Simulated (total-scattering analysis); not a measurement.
# Liquid Cs(Br₀.₅₈,Cl₀.₄₂): G(r) peak by peak

The sample is liquid Cs(Br₀.₅₈,Cl₀.₄₂) at 1400 K, 600 atoms in a periodic box. The method: classical molecular dynamics, Lennard-Jones and Coulomb ion parameters for SPC/E (Joung and Cheatham, J. Phys. Chem. B 112, 9020 (2008)), full charges. The density is 2.35 g/cm³. All curves are averages over 8.4 ps. How it was made: 600 atoms placed at random at 3.19 g/cm³, melted at 1800 K for 8 ps, cooled at 100 K/ps. Whether it lies above its melting point isn't tested.

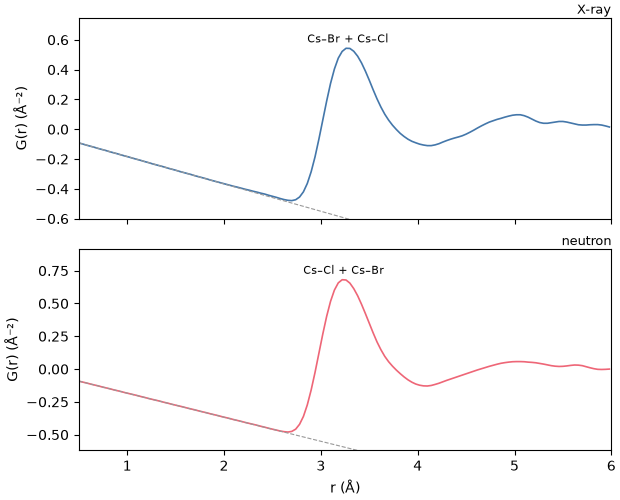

In the X-ray curve the peak at 3.28 Å comes mainly from Cs–Br and Cs–Cl pairs together. In the neutron curve the peak at 3.24 Å comes mainly from Cs–Cl and Cs–Br pairs together. X-rays bring out Cs–Cs (45 % of their weight at Q = 0, 16 % for neutrons), neutrons Br–Cl (18 % against 4 %). At small r no two atoms meet, and G(r) follows −4πρ₀r (dashed) with ρ₀ = 0.0146 atoms per Å³. Measured curves are checked by that slope. The curves include the broadening of a measurement up to Q = 25 Å⁻¹ with a Lorch window.

Unless a measurement is named, the values are calculated.

Measured cost: 25 s on 1 thread of Arm Neoverse V1, shared host (LAMMPS, dynamics of 14126 steps in all, Cs300Br173Cl127, 600 atoms).
